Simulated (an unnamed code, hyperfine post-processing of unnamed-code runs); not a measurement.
**19F NMR of paramagnetic KCrF3**

Aim: the shifts that the unpaired electrons of Cr give to the NMR lines of 19F and 39K in KCrF3 at 330 K.

Program: the unnamed code. Level of theory: DFT, PBEsol+U, plane-wave PAW, default files (PAW set soft_2), collinear spin, scalar-relativistic. Results are calculated unless marked as measured.

In doubt: where a d or f shell is part filled, a hybrid can land on a higher state (unnamed code), so the values of those runs are not to be relied on.

## Step 1: Starting point

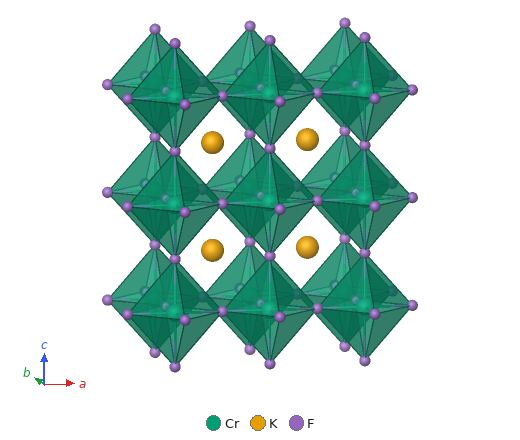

Start, viewed slightly off an axis; chromium teal, potassium orange, fluorine purple. 1×1×2 cells are drawn. Some periodic images of atoms are drawn too.

The cell is a computed entry of the Materials Project; it need not be the form that is stable at ambient conditions. The run's cell holds 10 atoms, a multiple of the primitive cell, so that one ion can be reversed against another. The atoms were relaxed beforehand at this level of theory at fixed cell, with all moments parallel.

## Step 2: All moments parallel

With all Cr moments parallel, the spin density at each nucleus is that of the fully magnetised paramagnet. A Hubbard U holds the open shell closer to the ion than the plain functional does, which changes how much spin reaches the ligands.

input.yaml reads:

```yaml
crystal:
  lattice:
    - [8.18722, 0.0, 0.0]
    - [0.0, 4.09361, 0.0]
    - [0.0, 0.0, 4.600637]
  atoms:
    - { symbol: Cr, position: [0.0, 0.0, 0.0], spin: 4.0 }
    - { symbol: Cr, position: [0.5, 0.0, 0.0], spin: 4.0 }
    - { symbol: K, position: [0.25, 0.5, 0.5] }
    - { symbol: K, position: [0.75, 0.5, 0.5] }
    - { symbol: F, position: [0.25, 0.0, 0.0] }
    - { symbol: F, position: [0.75, 0.0, 0.0] }
    - { symbol: F, position: [0.0, 0.5, 0.0] }
    - { symbol: F, position: [0.5, 0.5, 0.0] }
    - { symbol: F, position: [0.0, 0.0, 0.5] }
    - { symbol: F, position: [0.5, 0.0, 0.5] }
magnetization:
  spin_polarized: true
kpoints:
  mp_grid: { grid: [3, 6, 5] }
scf:
  lower_state_search: "off"
  occupations: { method: fermi_dirac, width: 0.02 }
hamiltonian:
  xc: pbesol
  hubbard: [{ species: Cr, l: d, u_eff: 3.7 }]
output:
  efg:
    contact_densities: true
    quadrupole_moments_barn: { Cr: -0.15, K: 0.0603 }
  forces: false
  write_density: true
  write_potential: true
  elf: true
  volumetric_format: npy
```

On the command line:

```
$ dft run input.yaml --threads 4 --pin off --max-ram 8192MiB --backend cpu --events-out ev --progress --plain --runs-dir out
```

Numbers of over 12 decimals in the logs are rounded to 6 here.

What it wrote:

```text
[a pick of lines, long numbers rounded; other set-up, energy and force rows are left out]
Functional definition: PBEsol
Crystal: 10 atoms, lattice volume = 154.192 Å³
Basis set: ecut = 420 eV, 3021 PW (Γ)
Symmetry: 16 space group operations
Magnetic group: BNS 123.339 (UNI 999), of the structure as read, at distance tolerance 5.4e-5 Å
k-points: 24 of 90
Functional: x = pbesol(κ = 0.804, μ = 0.123457), c = pbesol(β = 0.046)
SCF iter   1: F=—  HF=-14550.487923 eV  |F-HF|=—  |Δ(HF+E_count)|=         —  Δρ=1.44e-1 (↑1.44e-1 ↓8.84e-2)  dr2=6.67e1  dr2_m=2.57e0  M=8.027 μB ∫|m|=9.112 μB  β_m=0.30  ethr=3.10e-3  ⟨swp⟩=7.6  Hψ=11319  notcnv=0  defer=7
preconditioner: auto → Kerker (q_TF=auto, 2.485 Å⁻¹)  [metal: Δε(μ)=0.034 eV  Ē_g=12.502 eV  σ=0.020 eV  W_gap=0.40  n_scr=38 (ndim 8)  ℏωp=24.7 eV  f_vac=0.013  D(μ)=3.87/eV (n_scr^D=24)]
SCF iter   2: F=—  HF=-14538.271401 eV  |F-HF|=—  |Δ(HF+E_count)|=    1.22e1  Δρ=4.02e-2 (↑4.02e-2 ↓2.19e-2)  dr2=5.74e0  dr2_m=4.55e-1  M=8.000 μB ∫|m|=8.617 μB  β_m=0.30  ethr=3.10e-3  ⟨swp⟩=3.8  Hψ=6322  notcnv=0  defer=263
SCF iter   3: F=—  HF=-14537.787110 eV  |F-HF|=—  |Δ(HF+E_count)|=   4.84e-1  Δρ=2.44e-2 (↑2.44e-2 ↓1.47e-2)  dr2=2.46e0  dr2_m=1.77e-1  M=8.000 μB ∫|m|=8.450 μB  β_m=0.57  ethr=3.10e-3  ⟨swp⟩=3.1  Hψ=4459  notcnv=0  defer=258
SCF iter   4: F=—  HF=-14538.084540 eV  |F-HF|=—  |Δ(HF+E_count)|=   2.97e-1  Δρ=1.36e-2 (↑1.36e-2 ↓7.31e-3)  dr2=7.44e-1  dr2_m=5.64e-2  M=8.000 μB ∫|m|=8.243 μB  β_m=0.73  ethr=2.79e-3  ⟨swp⟩=3.6  Hψ=5664  notcnv=0  defer=243
SCF iter   5: F=—  HF=-14538.160437 eV  |F-HF|=—  |Δ(HF+E_count)|=   7.59e-2  Δρ=6.17e-3 (↑6.17e-3 ↓3.86e-3)  dr2=2.26e-1  dr2_m=6.51e-3  M=8.000 μB ∫|m|=8.124 μB  β_m=0.75  ethr=8.45e-4  ⟨swp⟩=3.9  Hψ=5900  notcnv=0  defer=231
SCF iter   6: F=—  HF=-14538.120239 eV  |F-HF|=—  |Δ(HF+E_count)|=   4.02e-2  Δρ=2.19e-3 (↑2.19e-3 ↓2.05e-3)  dr2=8.48e-2  dr2_m=3.66e-4  M=8.000 μB ∫|m|=8.121 μB  β_m=0.88  ethr=2.57e-4  ⟨swp⟩=3.2  Hψ=3984  notcnv=0  defer=246
SCF iter   7: F=—  HF=-14538.086798 eV  |F-HF|=—  |Δ(HF+E_count)|=   3.34e-2  Δρ=1.97e-3 (↑1.97e-3 ↓1.06e-3)  dr2=1.40e-2  dr2_m=6.25e-4  M=8.000 μB ∫|m|=8.110 μB  β_m=0.94  ethr=9.63e-5  ⟨swp⟩=3.7  Hψ=4910  notcnv=0  defer=256
SCF iter   8: F=—  HF=-14538.086035 eV  |F-HF|=—  |Δ(HF+E_count)|=   7.63e-4  Δρ=9.63e-4 (↑9.63e-4 ↓7.99e-4)  dr2=3.14e-3  dr2_m=1.17e-4  M=8.000 μB ∫|m|=8.114 μB  β_m=0.88  ethr=1.59e-5  ⟨swp⟩=2.5  Hψ=4580  notcnv=0  defer=268
SCF iter   9: F=—  HF=-14538.086230 eV  |F-HF|=—  |Δ(HF+E_count)|=   1.95e-4  Δρ=3.06e-4 (↑2.95e-4 ↓3.06e-4)  dr2=6.10e-4  dr2_m=8.74e-6  M=8.000 μB ∫|m|=8.118 μB  β_m=0.94  ethr=3.57e-6  ⟨swp⟩=2.2  Hψ=4485  notcnv=0  defer=265
SCF iter  10: F=—  HF=-14538.086555 eV  |F-HF|=—  |Δ(HF+E_count)|=   3.24e-4  Δρ=2.01e-4 (↑2.01e-4 ↓1.02e-4)  dr2=1.40e-4  dr2_m=7.88e-6  M=8.000 μB ∫|m|=8.118 μB  β_m=0.89  ethr=6.94e-7  ⟨swp⟩=2.0  Hψ=4175  notcnv=0  defer=265
SCF iter  11: F=—  HF=-14538.086606 eV  |F-HF|=—  |Δ(HF+E_count)|=   5.10e-5  Δρ=1.15e-4 (↑1.15e-4 ↓5.61e-5)  dr2=4.48e-5  dr2_m=2.50e-6  M=8.000 μB ∫|m|=8.118 μB  β_m=0.85  ethr=1.59e-7  ⟨swp⟩=2.0  Hψ=4930  notcnv=0  defer=265
SCF iter  12: F=—  HF=-14538.086621 eV  |F-HF|=—  |Δ(HF+E_count)|=   1.48e-5  Δρ=3.29e-5 (↑3.29e-5 ↓2.18e-5)  dr2=7.29e-6  dr2_m=1.65e-7  M=8.000 μB ∫|m|=8.118 μB  β_m=0.92  ethr=5.09e-8  ⟨swp⟩=2.0  Hψ=4573  notcnv=0  defer=265
SCF iter  13: F=—  HF=-14538.086624 eV  |F-HF|=—  |Δ(HF+E_count)|=   3.01e-6  Δρ=1.64e-5 (↑1.42e-5 ↓1.64e-5)  dr2=1.47e-6  dr2_m=9.10e-9  M=8.000 μB ∫|m|=8.118 μB  β_m=0.90  ethr=8.28e-9  ⟨swp⟩=2.0  Hψ=3859  notcnv=0  defer=265
SCF iter  14: F=—  HF=-14538.086624 eV  |F-HF|=—  |Δ(HF+E_count)|=   4.04e-8  Δρ=6.24e-6 (↑6.24e-6 ↓4.63e-6)  dr2=2.70e-7  dr2_m=3.94e-9  M=8.000 μB ∫|m|=8.118 μB  β_m=0.95  ethr=1.67e-9  ⟨swp⟩=2.0  Hψ=3959  notcnv=0  defer=265
iter 15 met the thresholds in force, and the SCF goes on: an eigenvalue changes by 0.14 meV, over its tolerance of 0.06 meV (output.eigenvalues, Limitations)
SCF iter  15: F=-14538.086624 eV  HF=-14538.086624 eV  |F-HF|=2.01e-8  |Δ(HF+E_count)|=   1.53e-7  Δρ=1.39e-6 (↑1.33e-6 ↓1.39e-6)  dr2=2.17e-8  dr2_m=1.72e-10  M=8.000 μB ∫|m|=8.118 μB  β_m=0.97  ethr=1.14e-10  ⟨swp⟩=11.5  Hψ=10051  notcnv=0
iter 16 met the thresholds in force, and the SCF goes on: an eigenvalue changes by 0.06 meV, over its tolerance of 0.05 meV (output.eigenvalues, Limitations)
SCF iter  16: F=-14538.086624 eV  HF=-14538.086624 eV  |F-HF|=1.34e-9  |Δ(HF+E_count)|=   2.50e-8  Δρ=7.70e-7 (↑7.70e-7 ↓5.31e-7)  dr2=2.10e-9  dr2_m=9.16e-11  M=8.000 μB ∫|m|=8.118 μB  β_m=1.00  ethr=2.46e-11  ⟨swp⟩=1.0  Hψ=6854  notcnv=0
SCF iter  17: F=-14538.086624 eV  HF=-14538.086624 eV  |F-HF|=2.16e-9  |Δ(HF+E_count)|=   2.80e-9  Δρ=9.06e-7 (↑9.06e-7 ↓4.92e-7)  dr2=2.09e-9  dr2_m=1.09e-10  M=8.000 μB ∫|m|=8.118 μB  ethr=2.39e-12  ⟨swp⟩=1.1  Hψ=7687  notcnv=0
SCF 1 converged in 17 iterations: F = -14538.086624 eV  dr2 = 2.09e-9
SCF converged after 17 iterations
an eigenvalue changed by more than its tolerance at an iteration that met the thresholds in force, so the SCF went on 2 times, its first undamped step at iteration 16: the last check found none over its tolerance
Magnetization: 8.0000 μB (48.0000 up, 40.0000 down)
Absolute magnetization: 8.1279 μB (∫|ρ↑−ρ↓|, with the PAW one-centre terms)
Per-site moments (μB) at R_I (Å): [(3.169176, 0.844307), (3.169176, 0.844307), (0.0020642, 1.194030), (0.0020642, 1.194030), (0.00841002, 0.844307), (0.00841002, 0.844307), (0.00841011, 0.844307), (0.00841011, 0.844307), (0.043049, 0.948881), (0.043049, 0.948881)]
Free energy (F): -14538.086624 eV
Fermi energy:    6.791928 eV
--- PAW observables at the nuclei: V_zz in 10²¹ V/m², potentials from the cell's mean, atoms counted from 1 ---
  atom   1  Cr V_zz =   -10.877531   η = 0.0000   by run symmetry: allowed   C_q = +39.4526 MHz
            electrostatic potential = -2854.330437 V   contact ρ = 76123.334248 e/Å³   contact ρ_s (e/Å³): all electrons -3.609057, valence +3.542825
  atom   2  Cr V_zz =   -10.877531   η = 0.0000   by run symmetry: allowed   C_q = +39.4526 MHz
            electrostatic potential = -2854.330437 V   contact ρ = 76123.334248 e/Å³   contact ρ_s (e/Å³): all electrons -3.609057, valence +3.542825
  atom   3  K  V_zz =    +0.871212   η = 0.0000   by run symmetry: allowed   C_q = +1.2703 MHz
            electrostatic potential = -2064.755684 V   contact ρ = 34664.698962 e/Å³   contact ρ_s (e/Å³): all electrons +0.005936, valence +0.006946
  atom   4  K  V_zz =    +0.871212   η = 0.0000   by run symmetry: allowed   C_q = +1.2703 MHz
            electrostatic potential = -2064.755684 V   contact ρ = 34664.698962 e/Å³   contact ρ_s (e/Å³): all electrons +0.005936, valence +0.006946
  atom   5  F  V_zz =    +9.776101   η = 0.0445   by run symmetry: allowed
            electrostatic potential = -735.724624 V   contact ρ = 3108.663293 e/Å³   contact ρ_s (e/Å³): all electrons +0.037830, valence +0.050899
  atom   6  F  V_zz =    +9.776101   η = 0.0445   by run symmetry: allowed
            electrostatic potential = -735.724624 V   contact ρ = 3108.663293 e/Å³   contact ρ_s (e/Å³): all electrons +0.037830, valence +0.050899
  atom   7  F  V_zz =    +9.776091   η = 0.0445   by run symmetry: allowed
            electrostatic potential = -735.724655 V   contact ρ = 3108.663296 e/Å³   contact ρ_s (e/Å³): all electrons +0.037833, valence +0.050902
  atom   8  F  V_zz =    +9.776091   η = 0.0445   by run symmetry: allowed
            electrostatic potential = -735.724655 V   contact ρ = 3108.663296 e/Å³   contact ρ_s (e/Å³): all electrons +0.037833, valence +0.050902
  atom   9  F  V_zz =    +4.489507   η = 0.0000   by run symmetry: allowed
            electrostatic potential = -736.874310 V   contact ρ = 3109.715973 e/Å³   contact ρ_s (e/Å³): all electrons +0.886990, valence +0.997833
  atom  10  F  V_zz =    +4.489507   η = 0.0000   by run symmetry: allowed
            electrostatic potential = -736.874310 V   contact ρ = 3109.715973 e/Å³   contact ρ_s (e/Å³): all electrons +0.886990, valence +0.997833
--- Band table (eV; the first three rows and the last of 48) ---
  k-point 0 ↑: bands = ["-66.1937", "-66.1927", "-37.9102", "-37.9001", "-37.9001", "-37.8998", "-37.2713", "-37.2710", "-23.6408", "-23.6270", "-17.9306", "-17.7031", "-17.5626", "-17.4813", "-16.4009", "-16.3826", "-7.2419", "-7.2182", "-7.1899", "-7.1438", "-7.1438", "-7.1164", "-1.1540", "-0.2381", "-0.2381", "-0.0101", "0.2930", "0.3150", "0.3554", "0.5269", "0.7893", "1.2446", "1.3728", "1.3728", "1.8576", "1.8851", "2.0059", "2.1420", "2.2701", "2.2701", "2.8841", "3.4159", "3.4160", "3.4493", "3.9835", "4.3998", "4.4574", "4.5900", "7.2622", "7.9435", "8.0917", "11.1215", "11.4540", "11.8466", "12.1297", "12.9611", "13.4569", "14.1362"]
  k-point 1 ↑: bands = ["-66.1939", "-66.1927", "-37.9102", "-37.9001", "-37.9001", "-37.8998", "-37.2718", "-37.2715", "-23.6390", "-23.6297", "-17.9352", "-17.7017", "-17.5645", "-17.4813", "-16.3740", "-16.3576", "-7.2337", "-7.2244", "-7.1991", "-7.1412", "-7.1412", "-7.1113", "-1.1685", "-0.2328", "-0.2328", "0.0124", "0.1169", "0.2664", "0.2939", "0.5107", "0.8632", "1.2162", "1.3623", "1.3623", "1.4060", "1.4249", "1.9136", "2.0390", "2.0390", "2.0498", "2.8875", "3.6830", "3.6830", "3.6991", "3.9833", "4.5353", "4.9322", "5.1690", "7.2657", "8.0144", "8.5868", "11.4472", "11.5427", "12.0253", "12.1453", "13.1259", "13.2954", "14.0987"]
  k-point 2 ↑: bands = ["-66.1945", "-66.1929", "-37.9102", "-37.9001", "-37.9001", "-37.8998", "-37.2727", "-37.2724", "-23.6360", "-23.6342", "-17.9438", "-17.6998", "-17.5676", "-17.4811", "-16.3272", "-16.3136", "-7.2341", "-7.2202", "-7.2139", "-7.1369", "-7.1369", "-7.1029", "-1.1939", "-0.2233", "-0.2233", "-0.1597", "0.0544", "0.2601", "0.2899", "0.3776", "0.6864", "0.9341", "0.9992", "1.1709", "1.3477", "1.3477", "1.6311", "1.7696", "1.7696", "2.2472", "2.8929", "3.9832", "4.0085", "4.0085", "4.0122", "4.6658", "5.4926", "5.8528", "7.2713", "8.1772", "9.8888", "11.3949", "11.8108", "12.3355", "12.3386", "12.9199", "13.2332", "14.0367"]
  k-point 23 ↓: bands = ["-62.3835", "-62.3831", "-34.4236", "-34.4234", "-34.4190", "-34.4106", "-32.9758", "-32.9756", "-23.6137", "-23.6130", "-17.6021", "-17.5473", "-17.5275", "-17.5229", "-16.2369", "-16.2293", "-7.2576", "-7.2436", "-7.2348", "-7.2293", "-7.2269", "-7.1448", "-1.1277", "-0.8866", "-0.1799", "-0.0016", "0.2450", "0.5379", "0.6561", "0.7431", "0.8353", "0.9309", "1.4475", "1.4673", "1.4868", "1.7823", "2.1903", "2.3332", "2.3455", "2.3847", "10.6087", "10.6587", "10.7828", "10.8627", "11.0571", "11.1929", "11.2152", "11.3225", "11.9260", "11.9859", "12.3347", "12.3673", "12.5655", "12.5865", "12.7387", "13.1215", "13.4899", "13.9615"]
Occupation matrices written to <dir>
```

The job ended after 18 s (4 threads of Arm Neoverse V1, shared host; peak memory 0.82 GiB; 67 s of CPU time).

The cell holds 8.00 μB on 2 Cr, so S = 2.00. The contact field is B = (2μ₀/3) μB ρ_s, 7.769 T for 1 e/Å³, and A_iso = γB/(2πS) sums over all ions. The valence part leaves out the polarisation of the shells that the files keep in the core (H has none; for Li and Na most or all inner electrons count as valence):

| site | atom | atoms in cell | links to Cr | field (T) | valence part (T) | A_iso (MHz) |
| --- | --- | --- | --- | --- | --- | --- |
| F(1) | 5 | 4 | bonded to 2 Cr at 2.05 Å | 0.294 | 0.395 | 5.89 |
| F(2) | 9 | 2 | bonded to 2 Cr at 2.30 Å | 6.89 | 7.75 | 138 |
| K | 3 | 2 | 8 Cr through links of 90° (24) | 0.0461 | 0.0540 | 0.0459 |

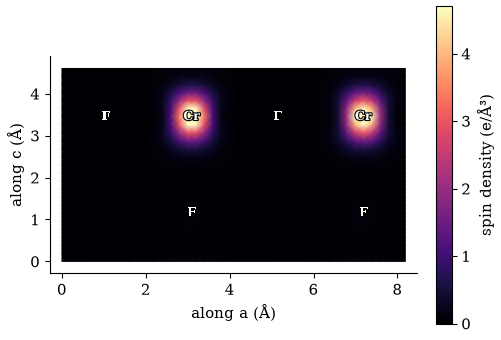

Spin density in the ac plane at fractional y = 0.000, with atoms of Cr and F within 0.2 Å of it. The map starts off the cell's origin, so that atoms lie inside it.

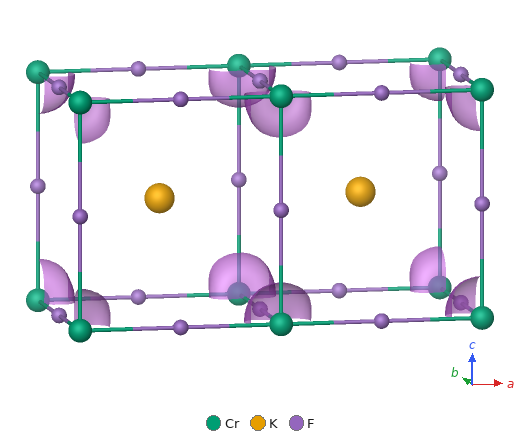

Surface of spin density = 0.45 e/Å³, which holds about 70 % of the integral of its size.

## Step 3: Spin flips

Above the ordering point the moments are not free: their couplings set the Weiss constant, which scales every shift. Reversing one ion measures these couplings, and shows at once how much of each shift that ion sends.

input.yaml, as its differences from that of step 2:

```diff
@@ -6,4 +6,4 @@
   atoms:
-    - { symbol: Cr, position: [0.0, 0.0, 0.0], spin: 4.0 }
-    - { symbol: Cr, position: [0.5, 0.0, 0.0], spin: 4.0 }
+    - { symbol: Cr, position: [0.0, 0.0, 0.0], spin: -3.2 }
+    - { symbol: Cr, position: [0.5, 0.0, 0.0], spin: 3.2 }
     - { symbol: K, position: [0.25, 0.5, 0.5] }
@@ -31,5 +31 @@
   forces: false
-  write_density: true
-  write_potential: true
-  elf: true
-  volumetric_format: npy
```

What it wrote:

```text
[a pick of lines, long numbers rounded; other set-up, energy and force rows are left out]
[...]
atom   1  Cr V_zz =   -10.993210   η = 0.1528   by run symmetry: allowed   C_q = +39.8722 MHz
[...]
atom   2  Cr V_zz =   -10.993210   η = 0.1528   by run symmetry: allowed   C_q = +39.8722 MHz
[...]
atom   3  K  V_zz =    +0.882046   η = 0.0142   by run symmetry: allowed   C_q = +1.2861 MHz
[...]
atom   4  K  V_zz =    +0.882046   η = 0.0142   by run symmetry: allowed   C_q = +1.2861 MHz
[...]
atom   5  F  V_zz =    +9.777693   η = 0.0468   by run symmetry: allowed
[...]
atom   6  F  V_zz =    +9.777693   η = 0.0468   by run symmetry: allowed
[...]
atom   7  F  V_zz =    +9.705703   η = 0.0439   by run symmetry: allowed
[...]
atom   8  F  V_zz =    +9.705703   η = 0.0439   by run symmetry: allowed
[...]
atom   9  F  V_zz =    +4.420185   η = 0.0028   by run symmetry: allowed
[...]
atom  10  F  V_zz =    +4.420185   η = 0.0028   by run symmetry: allowed
[...]
Occupation matrices written to <dir>
```

Run time: 8.2 s. Hardware: 4 threads; peak memory 0.77 GiB; 30 s of CPU time.

The parallel state has -14538.0866 eV at zero smearing. Each flip reverses one ion with all its periodic images. It gives an energy and, by half the change of the contact field, the share of that set of ions in each shift at 330 K (ppm; atoms of one site can get unlike shares):

| atom reversed | energy (eV) | change (meV) | F(1) | F(2) | K |
| --- | --- | --- | --- | --- | --- |
| Cr1 | -14538.0882 | -1.6 | -316 / 598 / 1510 | -99 / 28200 | 94 |

In mean-field theory Θ = ΔE (S + 1) / (6 S k_B): Θ = -5 K. Couplings between an ion and its own images are missing, and in this cell images lie no farther than 1.2 times the shortest distance between magnetic ions, so couplings that may matter are lost and this Θ is not relied on. Θ = 0 is used for the shifts.

## Step 4: The ladder of functionals

Spin transfer to the ligands hangs on how far the functional delocalises the open shell, so other levels show how much the fields depend on it.

Contact fields (T) with all moments parallel; times on 4 threads of Arm Neoverse V1, shared host. PBE0 ran on a 2×4×4 mesh, against 3×6×5 for the first row.

```csv
level,moment (μB),time,F(1),F(2),K
PBEsol +U Cr 3.7 eV,8.00,18 s,0.294,6.89,0.0461
PBEsol +U Cr 2.5 eV,8.00,12 s,0.598,7.36,0.0545
PBEsol +U Cr 4.5 eV,8.00,15 s,0.157,6.58,0.0466
PBE0 (in doubt),8.00,2.1 min,0.755,7.50,-0.110
```

## Step 5: From fields to shifts

The shift is δ = B · g μB (S + 1) / (3 k_B (T − Θ)) with g = 2; at 330 K and Θ = 0 K one tesla gives 4071 ppm. The anisotropy is a sum over point dipoles on the Cr ions, scaled alike; on atoms bound to Cr, spin in their own p shell adds an anisotropy that this leaves out.

```csv
site,nucleus,δ_iso (ppm),reduced anisotropy (ppm),asymmetry
F(1),19F,1200,6680,0.05
F(2),19F,28100,4600,0.00
K,39K,188,282,0.00
```

The reduced anisotropy is δ_zz − δ_iso, with zz the principal value farthest from δ_iso. The Weiss constant adds its own doubt: exchange couplings from semilocal functionals with a U can miss even their sign, and a Θ lower by 100 K would lower every shift by 23 %.

## Step 6: Outcome

* spin of Cr: 2.00
* Weiss constant, mean field (rough, not used): -5 K
* 19F contact shift at 330 K, Θ = 0 K: 1200, 28100 ppm
* 39K contact shift at 330 K, Θ = 0 K: 188 ppm

In words: At 330 K the Cr moments shift 19F on F(1) by 1200 ppm, 19F on F(2) by 28100 ppm and 39K on K by 188 ppm, scaled with a pure Curie law. No measured Weiss constant is at hand, and the one from single flips is too rough to scale with, so the shifts are given for a pure Curie law; each 30 K of Θ would move them by about 9 %. Over the levels shown that keep the moment and carry no mark, the field at F(1) runs from 0.157 T (PBEsol +U Cr 4.5 eV) to 0.598 T (PBEsol +U Cr 2.5 eV). 2 further runs of this session (trial settings, or flips that did not finish) are not shown. All this holds only well above the ordering temperature and the strongest exchange, neither of which is computed. The orbital (chemical) shift and the pseudocontact shift from g anisotropy are not included. For anions bound to the magnetic ion the point-dipole anisotropy lacks the spin in their own p orbitals, and their lines are broad and relax fast. On F(1) total and valence fields differ by over a quarter of the total (by up to 0.35 times the total); that core part hangs on the functional and on the program's treatment of the cores, and where it exceeds the total neither size nor sign of the shift is settled. The dipole sum is for a spherical crystallite; bulk susceptibility, which broadens real lines, and quadrupolar couplings are left out.

[Logs are printed without paths, hosts, clocks, repeated set-up lines and the standing remarks that a program may print on its own settings, such as how far it seeks lower states.]

[Hosts, paths, dates, database ids (printed as entryN), source tags and the programs' standing remarks are cut or masked in the printed files.]
